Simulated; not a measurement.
**Molecular dynamics of Si₂H₆S₂**

System: Si₂H₆S₂, SMILES [SiH3][SiH2]SS.
Method: RKS PBE-d4/def2-SVP.

The geometry comes from this level: PBE0-D4/def2-TZVP.

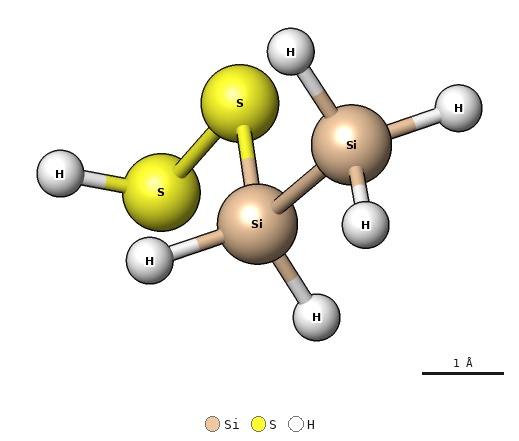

The input geometry (ball-and-stick view, seen at a tilt). Bond lengths as drawn: H–S 1.35 Å, H–Si 1.49 Å, Si–Si 2.34 Å, S–S 2.06 Å and S–Si 2.15 Å.

## The input
```yaml
crystal:
  periodic: [false, false, false]
  atoms:
    - {symbol: Si, position_ang: [0.228842, 1.988690, 0.287241]}
    - {symbol: Si, position_ang: [-0.521500, -0.211441, -0.015926]}
    - {symbol: S, position_ang: [1.166296, -1.493951, 0.328555]}
    - {symbol: S, position_ang: [0.251402, -3.326452, 0.071611]}
    - {symbol: H, position_ang: [1.319478, 2.295379, -0.675140]}
    - {symbol: H, position_ang: [0.734490, 2.172893, 1.672735]}
    - {symbol: H, position_ang: [-0.901464, 2.927483, 0.053587]}
    - {symbol: H, position_ang: [-1.610055, -0.547092, 0.938384]}
    - {symbol: H, position_ang: [-1.023274, -0.413765, -1.401682]}
    - {symbol: H, position_ang: [0.438986, -3.442744, -1.256466]}
basis:
  gaussian: {orbitals: def2-SVP}
hamiltonian: {xc: {name: PBE}, dispersion: d4}
md: {timestep: 0.5 fs, n_steps: 50, ensemble: nvt_langevin, temperature: 300, initial_velocities: maxwell_boltzmann, friction: 0.01, seed: 679}
```

Hardware: 4 threads of Arm Neoverse V2, 23 GiB of memory available, shared host.

Launch command:
```bash
dft run in.yaml --threads 4 --pin off --events-out ev --progress --plain --max-ram 10444MiB
```

## Output
```
Functional definition: PBE
  name "PBE"
  cite "Perdew, Burke & Ernzerhof, Phys. Rev. Lett. 77, 3865 (1996) doi:10.1103/PhysRevLett.77.3865"
  parent pbe
  parameter kappa = 0.804
  parameter beta = 0.06672455060314922
  exchange = pbe_x(kappa = kappa, mu = beta*pi^2/3)
  correlation = pbe_c(beta = beta)
1150 factors; their error is unknown
mean field evaluation 1: about -37493.4819 eV, gradient 1.6e1 eV
mean field evaluation 2: about -37494.2884 eV, gradient 7.8e0 eV
mean field evaluation 4: about -37494.5363 eV, gradient 9.3e-1 eV
mean field evaluation 8: about -37494.4420 eV, gradient 1.4e-1 eV
mean field evaluation 16: about -37494.4421 eV, gradient 2.7e-5 eV
mean field -37494.44205780 eV, -1377.8953309784 hartree, gradient 2.7e-5 eV, S^2 0.000000; 0 other end points of the search recorded, 0 dependent functions left out
the calculation of the forces begins
reference -37494.44209390 eV, -1377.8953323053 hartree; 33, 33 occupied and 69, 69 virtual orbitals, 1150 factors
md step     0: t =     0.00 fs  T =   270.0 K  F+E_penalty+E_count = -37494.72919822 eV  E_kin = 0.349002 eV  (25 SCF iters)
these checks for a lower state are left out or cut short: starts, cluster_reference, orbital_swaps, neighbouring_geometries, increment
1150 factors; their error is unknown
mean field -37494.43519666 eV, -1377.8950788363 hartree, gradient 9.2e-6 eV, S^2 0.000000; 0 other end points of the search recorded, 0 dependent functions left out
the calculation of the forces begins
reference -37494.43523280 eV, -1377.8950801644 hartree; 33, 33 occupied and 69, 69 virtual orbitals, 1150 factors
md step     1: t =     0.50 fs  T =   255.6 K  F+E_penalty+E_count = -37494.72219088 eV  E_kin = 0.330402 eV  (28 SCF iters)
[... from here on the SCF iterations and repeated set-up lines of each step are left out, up to the last step ...]
md step     2: t =     1.00 fs  T =   263.1 K  F+E_penalty+E_count = -37494.71191006 eV  E_kin = 0.340141 eV  (28 SCF iters)
md step     3: t =     1.50 fs  T =   256.0 K  F+E_penalty+E_count = -37494.69922393 eV  E_kin = 0.330881 eV  (28 SCF iters)
md step     4: t =     2.00 fs  T =   245.9 K  F+E_penalty+E_count = -37494.68448055 eV  E_kin = 0.317788 eV  (27 SCF iters)
md step     5: t =     2.50 fs  T =   213.6 K  F+E_penalty+E_count = -37494.66856637 eV  E_kin = 0.276106 eV  (28 SCF iters)
md step     6: t =     3.00 fs  T =   222.2 K  F+E_penalty+E_count = -37494.65272868 eV  E_kin = 0.287251 eV  (28 SCF iters)
md step     7: t =     3.50 fs  T =   205.7 K  F+E_penalty+E_count = -37494.63938069 eV  E_kin = 0.265927 eV  (28 SCF iters)
md step     8: t =     4.00 fs  T =   208.1 K  F+E_penalty+E_count = -37494.62929014 eV  E_kin = 0.269036 eV  (28 SCF iters)
md step     9: t =     4.50 fs  T =   210.4 K  F+E_penalty+E_count = -37494.61914834 eV  E_kin = 0.271935 eV  (29 SCF iters)
md step    10: t =     5.00 fs  T =   224.3 K  F+E_penalty+E_count = -37494.60658305 eV  E_kin = 0.289957 eV  (30 SCF iters)
md step    11: t =     5.50 fs  T =   225.5 K  F+E_penalty+E_count = -37494.58891671 eV  E_kin = 0.291499 eV  (30 SCF iters)
md step    12: t =     6.00 fs  T =   198.6 K  F+E_penalty+E_count = -37494.56740781 eV  E_kin = 0.256685 eV  (30 SCF iters)
md step    13: t =     6.50 fs  T =   178.7 K  F+E_penalty+E_count = -37494.54568756 eV  E_kin = 0.230951 eV  (30 SCF iters)
md step    14: t =     7.00 fs  T =   166.2 K  F+E_penalty+E_count = -37494.52508200 eV  E_kin = 0.214894 eV  (30 SCF iters)
md step    15: t =     7.50 fs  T =   154.0 K  F+E_penalty+E_count = -37494.50672723 eV  E_kin = 0.199072 eV  (30 SCF iters)
md step    16: t =     8.00 fs  T =   147.9 K  F+E_penalty+E_count = -37494.49094162 eV  E_kin = 0.191160 eV  (30 SCF iters)
md step    17: t =     8.50 fs  T =   138.5 K  F+E_penalty+E_count = -37494.47854147 eV  E_kin = 0.179006 eV  (26 SCF iters)
md step    18: t =     9.00 fs  T =   147.1 K  F+E_penalty+E_count = -37494.47048409 eV  E_kin = 0.190123 eV  (30 SCF iters)
md step    19: t =     9.50 fs  T =   135.4 K  F+E_penalty+E_count = -37494.46640263 eV  E_kin = 0.174989 eV  (30 SCF iters)
md step    20: t =    10.00 fs  T =   127.0 K  F+E_penalty+E_count = -37494.46664050 eV  E_kin = 0.164202 eV  (29 SCF iters)
md step    21: t =    10.50 fs  T =   132.6 K  F+E_penalty+E_count = -37494.47103036 eV  E_kin = 0.171460 eV  (29 SCF iters)
md step    22: t =    11.00 fs  T =   138.2 K  F+E_penalty+E_count = -37494.47797505 eV  E_kin = 0.178639 eV  (29 SCF iters)
md step    23: t =    11.50 fs  T =   149.8 K  F+E_penalty+E_count = -37494.48612899 eV  E_kin = 0.193629 eV  (30 SCF iters)
md step    24: t =    12.00 fs  T =   155.2 K  F+E_penalty+E_count = -37494.49475814 eV  E_kin = 0.200608 eV  (30 SCF iters)
md step    25: t =    12.50 fs  T =   160.9 K  F+E_penalty+E_count = -37494.50350498 eV  E_kin = 0.207994 eV  (29 SCF iters)
md step    26: t =    13.00 fs  T =   189.3 K  F+E_penalty+E_count = -37494.51406031 eV  E_kin = 0.244645 eV  (29 SCF iters)
md step    27: t =    13.50 fs  T =   206.4 K  F+E_penalty+E_count = -37494.52713867 eV  E_kin = 0.266778 eV  (30 SCF iters)
md step    28: t =    14.00 fs  T =   228.0 K  F+E_penalty+E_count = -37494.54452304 eV  E_kin = 0.294753 eV  (29 SCF iters)
md step    29: t =    14.50 fs  T =   245.9 K  F+E_penalty+E_count = -37494.56746312 eV  E_kin = 0.317818 eV  (29 SCF iters)
md step    30: t =    15.00 fs  T =   271.1 K  F+E_penalty+E_count = -37494.59235849 eV  E_kin = 0.350416 eV  (30 SCF iters)
md step    31: t =    15.50 fs  T =   302.3 K  F+E_penalty+E_count = -37494.61457280 eV  E_kin = 0.390783 eV  (29 SCF iters)
md step    32: t =    16.00 fs  T =   309.2 K  F+E_penalty+E_count = -37494.63038803 eV  E_kin = 0.399716 eV  (29 SCF iters)
md step    33: t =    16.50 fs  T =   311.6 K  F+E_penalty+E_count = -37494.63864062 eV  E_kin = 0.402797 eV  (29 SCF iters)
md step    34: t =    17.00 fs  T =   332.2 K  F+E_penalty+E_count = -37494.64194561 eV  E_kin = 0.429401 eV  (29 SCF iters)
md step    35: t =    17.50 fs  T =   324.7 K  F+E_penalty+E_count = -37494.64138181 eV  E_kin = 0.419743 eV  (26 SCF iters, 3 dispersion substeps)
md step    36: t =    18.00 fs  T =   299.3 K  F+E_penalty+E_count = -37494.63741015 eV  E_kin = 0.386929 eV  (29 SCF iters, 3 dispersion substeps)
md step    37: t =    18.50 fs  T =   295.0 K  F+E_penalty+E_count = -37494.63274136 eV  E_kin = 0.381281 eV  (29 SCF iters, 3 dispersion substeps)
md step    38: t =    19.00 fs  T =   278.7 K  F+E_penalty+E_count = -37494.62848070 eV  E_kin = 0.360204 eV  (29 SCF iters, 3 dispersion substeps)
md step    39: t =    19.50 fs  T =   260.4 K  F+E_penalty+E_count = -37494.62390349 eV  E_kin = 0.336593 eV  (29 SCF iters, 3 dispersion substeps)
md step    40: t =    20.00 fs  T =   250.1 K  F+E_penalty+E_count = -37494.61828767 eV  E_kin = 0.323309 eV  (29 SCF iters, 3 dispersion substeps)
md step    41: t =    20.50 fs  T =   255.5 K  F+E_penalty+E_count = -37494.61146421 eV  E_kin = 0.330239 eV  (30 SCF iters, 3 dispersion substeps)
md step    42: t =    21.00 fs  T =   243.3 K  F+E_penalty+E_count = -37494.60378952 eV  E_kin = 0.314529 eV  (30 SCF iters, 3 dispersion substeps)
md step    43: t =    21.50 fs  T =   218.7 K  F+E_penalty+E_count = -37494.59655372 eV  E_kin = 0.282634 eV  (29 SCF iters, 3 dispersion substeps)
md step    44: t =    22.00 fs  T =   222.0 K  F+E_penalty+E_count = -37494.58907351 eV  E_kin = 0.286991 eV  (30 SCF iters, 3 dispersion substeps)
md step    45: t =    22.50 fs  T =   214.0 K  F+E_penalty+E_count = -37494.58012285 eV  E_kin = 0.276645 eV  (30 SCF iters, 3 dispersion substeps)
md step    46: t =    23.00 fs  T =   196.2 K  F+E_penalty+E_count = -37494.56879041 eV  E_kin = 0.253555 eV  (30 SCF iters, 3 dispersion substeps)
md step    47: t =    23.50 fs  T =   195.7 K  F+E_penalty+E_count = -37494.55651824 eV  E_kin = 0.252982 eV  (30 SCF iters, 3 dispersion substeps)
md step    48: t =    24.00 fs  T =   170.5 K  F+E_penalty+E_count = -37494.54516951 eV  E_kin = 0.220367 eV  (30 SCF iters, 3 dispersion substeps)
md step    49: t =    24.50 fs  T =   159.2 K  F+E_penalty+E_count = -37494.53394068 eV  E_kin = 0.205767 eV  (29 SCF iters, 3 dispersion substeps)
these checks for a lower state are left out or cut short: starts, cluster_reference, orbital_swaps, neighbouring_geometries, increment
1150 factors; their error is unknown
mean field -37494.24109346 eV, -1377.8879456751 hartree, gradient 1.1e-5 eV, S^2 0.000000; 0 other end points of the search recorded, 0 dependent functions left out
the calculation of the forces begins
reference -37494.24113013 eV, -1377.8879470228 hartree; 33, 33 occupied and 69, 69 virtual orbitals, 1150 factors
1150 factors; their error is unknown
mean field evaluation 416: about -37494.2411 eV, gradient 2.1e-4 eV
mean field -37494.24109346 eV, -1377.8879456751 hartree, gradient 1.0e-5 eV, S^2 0.000000; 1 other end points of the search recorded, 0 dependent functions left out
the calculation of the forces begins
reference -37494.24113013 eV, -1377.8879470228 hartree; 33, 33 occupied and 69, 69 virtual orbitals, 1150 factors
md step    50: t =    25.00 fs  T =   139.1 K  F+E_penalty+E_count = -37494.52292235 eV  E_kin = 0.179824 eV  (25 SCF iters, 3 dispersion substeps)
```

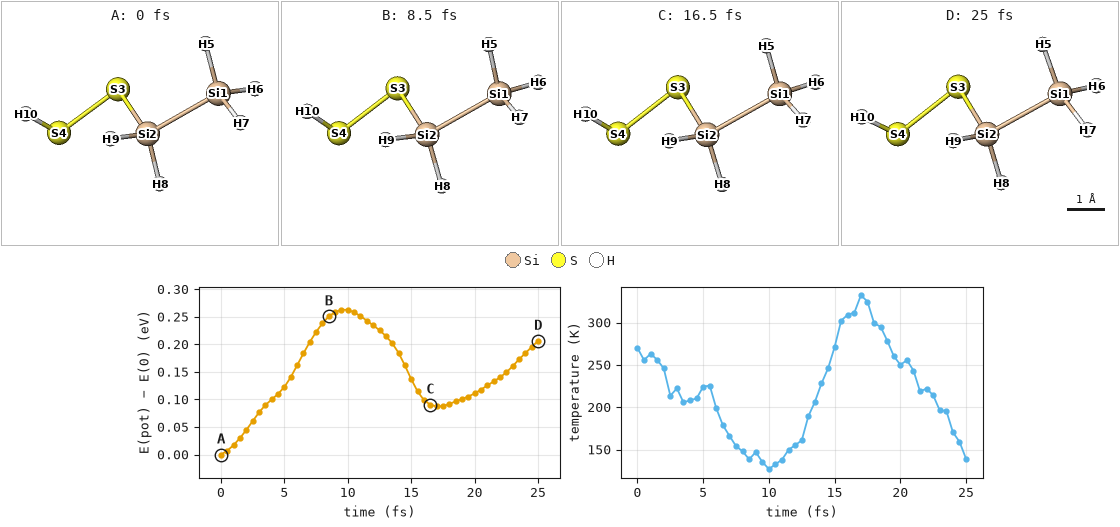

Frames of the molecular dynamics (ball-and-stick, seen at a tilt) above the curves, on which the letters mark them. The trajectory kept here has 51 frames over 25 fs. The temperature starts at 270 K, ranges from 127 to 332 K and averages 242 K over the second half. The potential energy ends 0.206 eV above its first value. After an unweighted best fit of the last frame on the first, the root-mean-square displacement is 0.13 Å, and H7 has moved furthest (0.21 Å).

```
Total energy: -37494.52295903 eV, -1377.8983040438 hartree
Atom 0 at     0.198720     2.039137     0.283357 Å, force    -0.128327    -0.357542     1.200565 eV/Å
Atom 1 at    -0.594658    -0.189650    -0.044635 Å, force     0.701657     0.039955     0.573027 eV/Å
Atom 2 at     1.211005    -1.509212     0.329017 Å, force    -1.122139     0.138411    -0.647857 eV/Å
Atom 3 at     0.163071    -3.370368     0.100858 Å, force     0.090091     0.138798     0.426371 eV/Å
Atom 4 at     1.248975     2.221105    -0.772556 Å, force    -0.124914     0.435813    -0.108183 eV/Å
Atom 5 at     0.868638     2.186618     1.691390 Å, force    -0.297265    -0.169151    -0.832647 eV/Å
Atom 6 at    -1.034494     2.953624     0.363268 Å, force     0.532943    -0.102977    -0.410355 eV/Å
Atom 7 at    -1.564656    -0.524600     1.071782 Å, force    -0.032799    -0.031009    -0.353498 eV/Å
Atom 8 at    -1.226263    -0.255874    -1.436012 Å, force     0.217011    -0.262735     0.355701 eV/Å
Atom 9 at     0.276575    -3.580676    -1.240228 Å, force     0.163742     0.170438    -0.203124 eV/Å
Dipole moment:    -0.169128     0.120651    -0.291630 e Å
```

## Trajectory as extended XYZ (Å, eV, eV/Å), 10 of the 51 frames kept, from step=0 to step=50
```
10
Properties=species:S:1:pos:R:3:forces:R:3 step=0 time_fs=0.0 energy=-37494.72920 temperature=270.0
Si    0.2288    1.9887    0.2872   -0.0491  -0.1563  -0.0230
Si   -0.5215   -0.2114   -0.0159   -0.0332   0.2072   0.0148
S     1.1663   -1.4940    0.3286    0.7172   0.4477   0.1834
S     0.2514   -3.3265    0.0716   -0.4079  -0.6771   0.4667
H     1.3195    2.2954   -0.6751    0.2344   0.0634  -0.2101
H     0.7345    2.1729    1.6727    0.1067   0.0336   0.2999
H    -0.9015    2.9275    0.0536   -0.2447   0.2070  -0.0500
H    -1.6101   -0.5471    0.9384   -0.2648  -0.0444   0.2077
H    -1.0233   -0.4138   -1.4017   -0.1335  -0.0166  -0.3164
H     0.4390   -3.4427   -1.2565    0.0750  -0.0645  -0.5730
10
Properties=species:S:1:pos:R:3:forces:R:3 step=6 time_fs=3.0 energy=-37494.65273 temperature=222.2
Si    0.2265    1.9939    0.2942    0.4419  -0.3040  -1.4243
Si   -0.5304   -0.2147   -0.0177   -0.3376  -0.0345   0.1207
S     1.1766   -1.5020    0.3239    0.4891   0.6674   0.3138
S     0.2473   -3.3264    0.0768   -0.3206  -0.6726   0.0918
H     1.2786    2.3820   -0.7374   -0.0224  -0.2853   0.2238
H     0.7721    2.1992    1.6175    0.3188   0.1441   1.0378
H    -0.8426    2.9379   -0.0275   -0.7684   0.4748   0.0890
H    -1.6617   -0.5135    0.9657    0.2744   0.0307  -0.2359
H    -1.0180   -0.4883   -1.4219   -0.0480   0.1399   0.0854
H     0.4363   -3.3944   -1.2646   -0.0274  -0.1607  -0.3023
10
Properties=species:S:1:pos:R:3:forces:R:3 step=11 time_fs=5.5 energy=-37494.58892 temperature=225.5
Si    0.2247    1.9962    0.2987    0.6541   0.2879  -1.1794
Si   -0.5414   -0.2164   -0.0204   -0.3632  -0.1816   0.0298
S     1.1841   -1.5065    0.3204    0.2506   0.7700   0.3736
S     0.2407   -3.3286    0.0813   -0.1141  -0.5868  -0.8816
H     1.2471    2.4412   -0.7727   -0.1044  -0.5143   0.4507
H     0.8377    2.2329    1.6389   -0.1061   0.0112   0.2160
H    -0.8301    2.9698   -0.0907   -0.5323   0.1596   0.3657
H    -1.6898   -0.4921    0.9741    0.4629   0.0272  -0.3717
H    -1.0338   -0.5288   -1.4390    0.0597   0.2609   0.4004
H     0.4372   -3.3615   -1.3007   -0.2072  -0.2342   0.5965
10
Properties=species:S:1:pos:R:3:forces:R:3 step=17 time_fs=8.5 energy=-37494.47854 temperature=138.5
Si    0.2227    1.9981    0.3029    0.3882   1.1345  -0.7336
Si   -0.5583   -0.2168   -0.0242    0.1131  -0.1801   0.0446
S     1.1913   -1.5097    0.3163   -0.0321   0.8177   0.3594
S     0.2328   -3.3346    0.0863    0.0125  -0.4332  -1.1790
H     1.2028    2.4766   -0.7890    0.0275  -0.5994   0.4137
H     0.9136    2.2727    1.6710   -0.5899  -0.1884  -0.6302
H    -0.8435    3.0348   -0.1319    0.0482  -0.4880   0.7238
H    -1.6875   -0.4710    0.9638    0.2480  -0.0591  -0.1444
H    -1.0629   -0.5553   -1.4241    0.0621   0.2891   0.2771
H     0.4372   -3.3498   -1.3087   -0.2774  -0.2932   0.8685
10
Properties=species:S:1:pos:R:3:forces:R:3 step=22 time_fs=11.0 energy=-37494.47798 temperature=138.2
Si    0.2197    2.0006    0.3044   -0.0167   1.2052  -0.4365
Si   -0.5723   -0.2148   -0.0285    0.8389  -0.0451   0.2269
S     1.1980   -1.5107    0.3142   -0.2708   0.7879   0.2529
S     0.2249   -3.3404    0.0876   -0.0696  -0.3154  -0.2305
H     1.1643    2.4623   -0.7833    0.3268  -0.4604   0.0873
H     0.9405    2.2886    1.6650   -0.6651  -0.2467  -0.7119
H    -0.8559    3.0640   -0.1192    0.2235  -0.6786   0.7847
H    -1.6604   -0.4619    0.9557   -0.1678  -0.1683   0.2183
H    -1.0787   -0.5509   -1.3958   -0.0739   0.1917  -0.1656
H     0.4209   -3.3647   -1.2649   -0.1253  -0.2704  -0.0256
10
Properties=species:S:1:pos:R:3:forces:R:3 step=28 time_fs=14.0 energy=-37494.54452 temperature=228.0
Si    0.2171    2.0082    0.3045   -0.4213   0.6190  -0.5820
Si   -0.5836   -0.2091   -0.0334    1.1786   0.0731   0.7251
S     1.2053   -1.5109    0.3163   -0.5868   0.6499   0.0401
S     0.2122   -3.3490    0.0867   -0.1923  -0.1238   1.2603
H     1.1591    2.4134   -0.7705    0.5138  -0.2384  -0.2716
H     0.9319    2.2746    1.6094   -0.2969  -0.1299  -0.0035
H    -0.8590    3.0595   -0.0457    0.0893  -0.4633   0.5722
H    -1.6517   -0.4614    0.9672   -0.2106  -0.1957   0.2302
H    -1.1039   -0.4980   -1.3784   -0.1951   0.0280  -0.5745
H     0.3871   -3.4009   -1.2165    0.1215  -0.2188  -1.3965
10
Properties=species:S:1:pos:R:3:forces:R:3 step=33 time_fs=16.5 energy=-37494.63864 temperature=311.6
Si    0.2123    2.0151    0.3054   -0.3633  -0.1413  -1.2565
Si   -0.5895   -0.2026   -0.0370    1.0061   0.0124   0.9151
S     1.2107   -1.5113    0.3204   -0.8416   0.5017  -0.1607
S     0.2013   -3.3564    0.0898    0.0370  -0.0452   0.1236
H     1.1877    2.3565   -0.7708    0.2883  -0.1065  -0.2156
H     0.9011    2.2565    1.5605    0.2748   0.0123   0.9643
H    -0.8652    3.0255    0.0589   -0.2828   0.0342   0.2241
H    -1.6463   -0.4636    0.9990   -0.0197  -0.1599  -0.0147
H    -1.1465   -0.4435   -1.3855   -0.1065  -0.0296  -0.4213
H     0.3585   -3.4487   -1.2595    0.0078  -0.0780  -0.1583
10
Properties=species:S:1:pos:R:3:forces:R:3 step=39 time_fs=19.5 energy=-37494.62390 temperature=260.4
Si    0.2068    2.0240    0.3007    0.2065  -0.5325  -1.2572
Si   -0.5931   -0.1957   -0.0405    0.5678  -0.1021   0.6774
S     1.2143   -1.5124    0.3230   -1.0563   0.3387  -0.3888
S     0.1874   -3.3637    0.0943    0.1902  -0.0491  -0.7878
H     1.2412    2.2872   -0.7886   -0.2545   0.0485   0.1652
H     0.8762    2.2397    1.5708    0.3802  -0.0286   0.9349
H    -0.9090    2.9868    0.1930   -0.3812   0.3297  -0.1033
H    -1.6310   -0.4774    1.0422    0.1858  -0.0878  -0.3417
H    -1.2060   -0.3699   -1.4209    0.1945  -0.0603   0.2299
H     0.3255   -3.5187   -1.3016   -0.0329   0.1435   0.8713
10
Properties=species:S:1:pos:R:3:forces:R:3 step=44 time_fs=22.0 energy=-37494.58907 temperature=222.0
Si    0.2032    2.0306    0.2939    0.3213  -0.3424  -0.1660
Si   -0.5942   -0.1921   -0.0423    0.4224  -0.0967   0.4763
S     1.2149   -1.5121    0.3255   -1.1399   0.2306  -0.5383
S     0.1757   -3.3676    0.0975    0.1888  -0.0298  -0.6888
H     1.2621    2.2462   -0.7914   -0.4191   0.2211   0.2296
H     0.8803    2.2272    1.6274   -0.0291  -0.1564  -0.0347
H    -0.9755    2.9674    0.2828    0.0903   0.1005  -0.2530
H    -1.6067   -0.4969    1.0667    0.1889  -0.0414  -0.4716
H    -1.2314   -0.3095   -1.4476    0.3465  -0.1354   0.5925
H     0.2959   -3.5614   -1.2957    0.0299   0.2498   0.8539
10
Properties=species:S:1:pos:R:3:forces:R:3 step=50 time_fs=25.0 energy=-37494.52292 temperature=139.1
Si    0.1987    2.0391    0.2834   -0.1283  -0.3575   1.2006
Si   -0.5947   -0.1897   -0.0446    0.7017   0.0400   0.5730
S     1.2110   -1.5092    0.3290   -1.1221   0.1384  -0.6479
S     0.1631   -3.3704    0.1009    0.0901   0.1388   0.4264
H     1.2490    2.2211   -0.7726   -0.1249   0.4358  -0.1082
H     0.8686    2.1866    1.6914   -0.2973  -0.1692  -0.8326
H    -1.0345    2.9536    0.3633    0.5329  -0.1030  -0.4104
H    -1.5647   -0.5246    1.0718   -0.0328  -0.0310  -0.3535
H    -1.2263   -0.2559   -1.4360    0.2170  -0.2627   0.3557
H     0.2766   -3.5807   -1.2402    0.1637   0.1704  -0.2031
```

## Summary

```tsv
quantity	value
outcome	finished
mean temperature over the second half	242 K
trajectory	50 steps, 25 fs
ensemble	nvt_langevin
temperature in the input	300 K
time step	0.5 fs
potential energy (last step)	−37494.5230 eV
mean-field energy (last step)	−37494.2411 eV
dispersion energy (last step)	−0.2818 eV
SCF solution under orbital rotations (last step)	stable
largest force (length of the vector) (last step)	1.303 eV/Å
dipole moment (last step)	1.72 D
wall time	40 s (CPU time 2.5 min)
peak memory	0.15 GiB
```

## Notes

So short a trajectory is not equilibrated. The logged temperature at the start can lie below the typed one, since it is counted over all degrees of freedom.
